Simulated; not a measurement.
## Single-point calculation of C₂₁O (part 1 of 2)

- system: C₂₁O (slab, 22 atoms in the cell)
- method: DFT PBE, scalar-relativistic, plane waves, PAW, PAW set soft_1, no spin polarisation

The structure derives from a Materials Project entry. Figures and captions count atoms from 1; the log counts them from 0 in places.

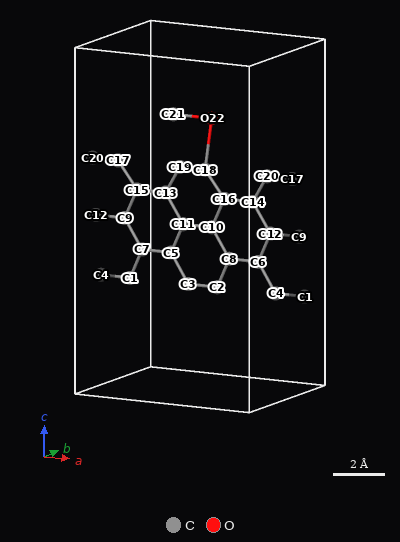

Figure 1. The structure as given in the input (ball-and-stick view of the cell of the calculation, with the vacuum cut short, seen slightly off an axis; neighbours outside the cell are drawn fainter; atoms are numbered from 1 in the order of the input). An atom can appear more than once, as a periodic image.

### The input
```yaml
crystal:
  lattice:
    - [8.543671541, 0.0, 0.0]
    - [-2.1359178852, 8.6110540228, 0.0]
    - [0.0, 0.0, 22.7788021125]
  atoms:
    - { symbol: C, position: [0.0782061927, 0.9794914374, 0.1756018591] }
    - { symbol: C, position: [0.5782061927, 0.9794914374, 0.1756018591] }
    - { symbol: C, position: [0.411539526, 0.9794914374, 0.1756018591] }
    - { symbol: C, position: [0.911539526, 0.9794914374, 0.1756018591] }
    - { symbol: C, position: [0.323079052, 0.9589828748, 0.2291807063] }
    - { symbol: C, position: [0.823079052, 0.9589828748, 0.2291807063] }
    - { symbol: C, position: [0.1564123854, 0.9589828748, 0.2291807063] }
    - { symbol: C, position: [0.6564123854, 0.9589828748, 0.2291807063] }
    - { symbol: C, position: [0.066902148, 0.9383829197, 0.2826780619] }
    - { symbol: C, position: [0.566902148, 0.9383829197, 0.2826780619] }
    - { symbol: C, position: [0.4022889822, 0.9383827205, 0.2826780667] }
    - { symbol: C, position: [0.9022889822, 0.9383827205, 0.2826780667] }
    - { symbol: C, position: [0.3111131012, 0.9176688902, 0.3364248527] }
    - { symbol: C, position: [0.8111131012, 0.9176688902, 0.3364248527] }
    - { symbol: C, position: [0.1477210487, 0.9176689025, 0.3364247701] }
    - { symbol: C, position: [0.6477210487, 0.9176689025, 0.3364247701] }
    - { symbol: C, position: [0.047369728, 0.89879586, 0.3853930037] }
    - { symbol: C, position: [0.547369728, 0.89879586, 0.3853930037] }
    - { symbol: C, position: [0.4020261943, 0.8987951271, 0.385393493] }
    - { symbol: C, position: [0.9020261943, 0.8987951271, 0.385393493] }
    - { symbol: C, position: [0.3643823906, 0.8987954936, 0.4767059705] }
    - { symbol: O, position: [0.5850135316, 0.8987954936, 0.4767059705] }
basis:
  ecutwfc: 420
kpoints:
  mp_grid: { grid: [4, 3, 1] }
hamiltonian:
  xc: pbe
  pseudopotentials: { kind: paw, paw: { folder: soft_1 } }
scf:
  occupations: { method: gaussian, width: 0.1 }
output:
  forces: true
  eigenvalues: true
  write_density: true
  write_potential: true
  elf: true
  volumetric_format: npy
efield:
  axis: 3
  dipole_correction: true
  ramp_width: 0.04
```

Hardware: 2 threads of Arm Neoverse V2, 24 GiB of memory available, shared host.

Command:
```bash
dft run input.yaml --threads 2 --pin off --max-ram 6144MiB --backend cpu --events-out ev --progress --plain --runs-dir out
```

### Log
```
Engine: dft, aarch64-unknown-linux-gnu
Pseudopotentials: kind: paw
Pseudopotential: C, paw, valence charge 4, recommended cutoff 420 eV (normal), [file]
Pseudopotential: O, paw, valence charge 6, recommended cutoff 420 eV (normal), [file]
Functional definition: PBE
  parameter kappa = 0.804
  parameter beta = 0.06672455060314922
  exchange = pbe_x(kappa = kappa, mu = beta*pi^2/3)
  correlation = pbe_c(beta = beta)
Crystal: 22 atoms, lattice volume = 1675.837 Å³
Basis set: ecut = 420 eV, 32781 PW (Γ), exchange–correlation on 120×120×320 points (8 copies of the dense FFT grid, shifted against one another)
Bands: 67, of which v1, the nominal top of the filled ones, is band 45 counted from 1 (44 counted from 0)
Symmetry: 1 space group operations
Space group: P1 (ITA 1), of the structure as read, at distance tolerance 1.2e-4 Å
k-points: 7 of 12 (time reversal used)
Non-local potential: C, projectors of the file, l = 0: 2, l = 1: 2, l = 2: 1
Non-local potential: O, projectors of the file, l = 0: 2, l = 1: 2, l = 2: 1
PAW form: soft (Blöchl's): semilocal exchange-correlation on the pseudo side does not see the compensation charge
PAW one-centre angular grid: C, 110 points (default); XC on 64 Gauss nodes
PAW one-centre angular grid: O, 110 points (default); XC on 64 Gauss nodes
Initial density: superposition of atomic densities (neutral atoms: chi_scale 0, normalization atom)
Initial wavefunctions: pseudopotential atomic-orbital guess
Functional: x = pbe(κ = 0.804, μ = 0.2195149727645171), c = pbe(β = 0.06672455060314922)
SCF iter   1: F=—  HF=-5823.713026 eV  |F-HF|=—  |Δ(HF+E_count)|=         —  Δρ=4.68e-2  dr2=4.07e1  ethr=3.10e-3  p=0.000 e·Å  D=2.30e-7 V/Å  ΔV_dip=-0.00 eV  dr2_dipole=1.65e-3  V_vac-E_F(+/−)=8.25/8.25 eV  ⟨swp⟩=11.3  Hψ=2843  notcnv=0  defer=35
efield: sawtooth ramp at fractional position 0.8062 (placed from the atoms, in the widest stretch of the axis that holds none; the zero of the levels goes with the place), width 0.0400; the density the first Hamiltonian is built on has a dipole p = 0.000 e·Å; the dipole correction subtracts the counter field D = 2.30e-7 V/Å, which shifts the + side's vacuum level by -0.00 eV against the − side's; the planar-averaged density in the ramp window peaks in size at 3.3e-7 e/Å³
preconditioner: auto → LDOS  [metal: Δε(μ)=0.031 eV  Ē_g=12.425 eV  σ=0.100 eV  W_gap=0.17  n_scr=136 (ndim 8)  ℏωp=8.2 eV  f_vac=0.776  D(μ)=5.59/eV (n_scr^D=8)  β→1.0]
SCF iter   2: F=—  HF=-5845.194159 eV  |F-HF|=—  |Δ(HF+E_count)|=    2.15e1  Δρ=7.60e-2  dr2=2.06e2  ethr=3.10e-3  p=1.623 e·Å  D=1.75e-1 V/Å  ΔV_dip=-3.99 eV  dr2_dipole=1.94e1  V_vac-E_F(+/−)=2.92/6.91 eV  ⟨swp⟩=4.0  Hψ=1332  notcnv=0  defer=105  recentre
SCF iter   3: F=—  HF=-5812.315038 eV  |F-HF|=—  |Δ(HF+E_count)|=    3.29e1  Δρ=2.07e-2  dr2=8.41e0  ethr=3.10e-3  p=0.085 e·Å  D=9.20e-3 V/Å  ΔV_dip=-0.21 eV  dr2_dipole=4.27e-2  V_vac-E_F(+/−)=6.98/7.19 eV  ⟨swp⟩=4.3  Hψ=1211  notcnv=0  defer=86
SCF iter   4: F=—  HF=-5810.161070 eV  |F-HF|=—  |Δ(HF+E_count)|=    2.15e0  Δρ=4.69e-3  dr2=3.95e-1  ethr=3.10e-3  p=0.073 e·Å  D=7.89e-3 V/Å  ΔV_dip=-0.18 eV  dr2_dipole=1.93e-3  V_vac-E_F(+/−)=6.09/6.27 eV  ⟨swp⟩=2.0  Hψ=903  notcnv=0  defer=112
SCF iter   5: F=—  HF=-5810.137562 eV  |F-HF|=—  |Δ(HF+E_count)|=   2.35e-2  Δρ=2.67e-3  dr2=1.99e-1  ethr=4.38e-4  p=0.007 e·Å  D=7.58e-4 V/Å  ΔV_dip=-0.02 eV  dr2_dipole=7.28e-3  V_vac-E_F(+/−)=6.15/6.17 eV  ⟨swp⟩=2.7  Hψ=697  notcnv=0  defer=112
SCF iter   6: F=—  HF=-5810.125051 eV  |F-HF|=—  |Δ(HF+E_count)|=   1.25e-2  Δρ=1.86e-3  dr2=8.18e-2  ethr=2.21e-4  p=0.005 e·Å  D=5.33e-4 V/Å  ΔV_dip=-0.01 eV  dr2_dipole=1.13e-3  V_vac-E_F(+/−)=6.11/6.12 eV  ⟨swp⟩=2.0  Hψ=564  notcnv=0  defer=112
SCF iter   7: F=—  HF=-5810.119377 eV  |F-HF|=—  |Δ(HF+E_count)|=   5.67e-3  Δρ=4.86e-4  dr2=7.07e-3  ethr=9.09e-5  p=0.012 e·Å  D=1.26e-3 V/Å  ΔV_dip=-0.03 eV  dr2_dipole=7.98e-4  V_vac-E_F(+/−)=6.08/6.10 eV  ⟨swp⟩=1.9  Hψ=456  notcnv=0  defer=112
SCF iter   8: F=—  HF=-5810.119039 eV  |F-HF|=—  |Δ(HF+E_count)|=   3.38e-4  Δρ=2.23e-4  dr2=1.61e-3  ethr=7.85e-6  p=0.013 e·Å  D=1.39e-3 V/Å  ΔV_dip=-0.03 eV  dr2_dipole=2.86e-4  V_vac-E_F(+/−)=6.06/6.09 eV  ⟨swp⟩=2.0  Hψ=511  notcnv=0  defer=112
SCF iter   9: F=—  HF=-5810.119307 eV  |F-HF|=—  |Δ(HF+E_count)|=   2.68e-4  Δρ=1.83e-4  dr2=9.60e-4  ethr=1.78e-6  p=0.017 e·Å  D=1.89e-3 V/Å  ΔV_dip=-0.04 eV  dr2_dipole=5.05e-5  V_vac-E_F(+/−)=6.04/6.08 eV  ⟨swp⟩=2.0  Hψ=573  notcnv=0  defer=112
SCF iter  10: F=—  HF=-5810.119208 eV  |F-HF|=—  |Δ(HF+E_count)|=   9.93e-5  Δρ=5.65e-5  dr2=7.64e-5  ethr=1.07e-6  p=0.019 e·Å  D=2.06e-3 V/Å  ΔV_dip=-0.05 eV  dr2_dipole=4.16e-6  V_vac-E_F(+/−)=6.03/6.08 eV  ⟨swp⟩=2.1  Hψ=562  notcnv=0  defer=112
SCF iter  11: F=—  HF=-5810.119120 eV  |F-HF|=—  |Δ(HF+E_count)|=   8.82e-5  Δρ=2.42e-5  dr2=1.22e-5  ethr=8.49e-8  p=0.020 e·Å  D=2.15e-3 V/Å  ΔV_dip=-0.05 eV  dr2_dipole=9.18e-7  V_vac-E_F(+/−)=6.03/6.08 eV  ⟨swp⟩=2.0  Hψ=459  notcnv=0  defer=112
SCF iter  12: F=—  HF=-5810.119127 eV  |F-HF|=—  |Δ(HF+E_count)|=   7.06e-6  Δρ=1.18e-5  dr2=3.06e-6  ethr=1.36e-8  p=0.020 e·Å  D=2.18e-3 V/Å  ΔV_dip=-0.05 eV  dr2_dipole=2.20e-7  V_vac-E_F(+/−)=6.03/6.08 eV  ⟨swp⟩=2.0  Hψ=581  notcnv=0  defer=112
SCF iter  13: F=—  HF=-5810.119130 eV  |F-HF|=—  |Δ(HF+E_count)|=   3.22e-6  Δρ=3.99e-6  dr2=4.03e-7  ethr=3.40e-9  p=0.020 e·Å  D=2.20e-3 V/Å  ΔV_dip=-0.05 eV  dr2_dipole=4.76e-8  V_vac-E_F(+/−)=6.03/6.08 eV  ⟨swp⟩=2.3  Hψ=627  notcnv=0  defer=112
SCF iter  14: F=-5810.119132 eV  HF=-5810.119131 eV  |F-HF|=2.44e-7  |Δ(HF+E_count)|=   1.30e-6  Δρ=1.61e-6  dr2=7.72e-8  ethr=1.11e-10  p=0.020 e·Å  D=2.21e-3 V/Å  ΔV_dip=-0.05 eV  dr2_dipole=6.84e-9  V_vac-E_F(+/−)=6.03/6.08 eV  ⟨swp⟩=34.4  Hψ=5487  notcnv=0
SCF 1 converged in 14 iterations: F = -5810.119132 eV  dr2 = 7.72e-8
  greatest PAW one-centre occupation: 0.882 electrons in one spin orbital (limit 2), on the O atom at site 21 (counted from 0), in its partial waves of l = 0
```

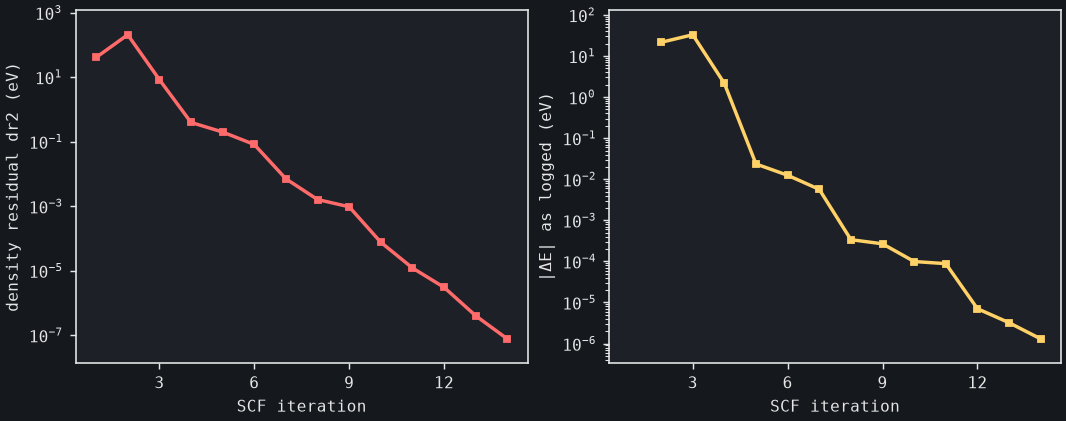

Figure 2. Convergence of the self-consistent field: density residual dr2 and size of the energy change against the SCF iteration. The residual comes down, with one marked jump up, by a factor of about 5, at step 2.

```
WARN: The output density's exchange-correlation potential varies sharply where the density is thin. Do not read a vacuum level from v_tot or v_xc, or from such a field of the output density. On a cell that repeats whose density bears no net charge and no dipole along the vacuum's axis use v_es (v_loc + v_h of the components); under efield.dipole_correction with no amplitude use v_es + v_field, which holds any external_charges[].barrier, or the levels of the report's work_function block, which leave it out; under a non-zero efield.amplitude the vacuum is tilted and has no level; on a cell that repeats and bears such a dipole with no correction it is tilted too, and efield.dipole_correction with no amplitude gives each side of its ramp a level where efield: is served; in a cell that repeats whose density bears a net charge (total_charge, or a fill off its count) it is curved and has none; of a slab under crystal.periodic whose density bears no net charge use v_es, which has a level on each side, short of where the two are joined; of another it falls or rises all the way out and has none; of a slab beside external_charges read slab_vacuum_level instead, which it has where they leave it neutral. The grid or the basis barely resolves most such structure, and the values can differ between equally converged runs; as a rule a tighter scf.convergence.dr2_threshold does not remove it. Where the density itself ripples (under the LDA too) a higher basis.ecutwfc lessens it. The files hold the spikes' plane waves up to the density's cutoff. Files: v_tot_of_output_density and the like, and their columns of v_z.tsv (output.write_potential); v_xc_of_output_density and the like, and their columns of v_comp_z.tsv (output.write_potential_components). Measured: with its Gaussian average of σ = 0.25 Å subtracted twice, the exchange-correlation potential is over 0.1 eV at 4381 of the grid points where the equally averaged density (valence and model cores) is under 1e-3 e/Å³, and 0.809 eV at the most among them, at an averaged density of 3.6e-6 e/Å³. The input density's (outcome.potential() and, of a run that writes arrays, v_tot and v_xc) is over 0.1 eV, so measured, at 3937 points of its own thin density, 0.894 eV at the most. See output.write_potential in the manual, Limitations
SCF converged after 14 iterations
Free energy (F): -5810.119132 eV
Harris-Foulkes:  -5810.119131 eV  (|F-HF|=2.44e-7)
Internal energy: -5810.110694 eV  (E = F + TS)
E sigma→0 (E₀):  -5810.114913 eV
Entropy (-TS):   -0.008438 eV (-0.384 meV/atom)
Fermi energy:    -4.480727 eV
Dipole field:    D = 0.002251 V/Å  (p = 0.020848 e·Å, saw-weighted, corrected)
Work function:   Φ+ = 6.0271 eV   Φ− = 6.0783 eV
Levels:          The Fermi level and band energies are counted from a zero that moves with the ramp; work functions are not
```

Run time: the PBE single point behind this (22 atoms in its input) took 61 s on 2 threads of Arm Neoverse V2. The machine was shared, and the program was a development build.
